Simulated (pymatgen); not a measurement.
# SrGa₂: X-ray and neutron lines compared

SrGa₂ in the hexagonal space group P6/mmm; a = 4.308 Å and c = 4.801 Å (computed by DFT). Both patterns were computed from this one structure by kinematic theory, for Cu Kα radiation (1.5418 Å) and neutrons of 1.494 Å (nuclear scattering alone). The axis Q = 4π sin θ/λ doesn’t depend on the wavelength, so lines of the same planes stand at the same place.

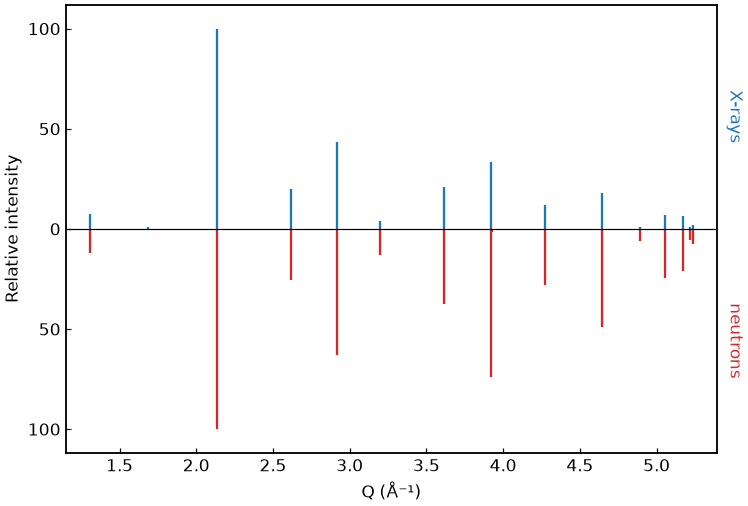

(101), at d = 2.946 Å, is the strongest line with both in the range shown. (112) goes from 33 % with X-rays to 74 % with neutrons. X-rays scatter from electrons, so Sr with 38 of them outweighs Ga with 31, and the atoms' scattering falls off towards high Q. Neutrons scatter from nuclei, without such a fall-off, and with scattering lengths that have nothing to do with the number of electrons: 7.0 fm for Sr and 7.3 fm for Ga. Both patterns are scaled to their strongest line in the range shown; lines under about 0.5 % are missing. Whether SrGa₂ takes this structure at room conditions isn't tested here.

Wall times of the underlying runs (pymatgen, SrGa2), all on 1 thread of Arm Neoverse V1, shared host:

| run | wall time |
| --- | --- |
| X-ray powder pattern | 1.5 s |
| neutron powder pattern | 1.5 s |
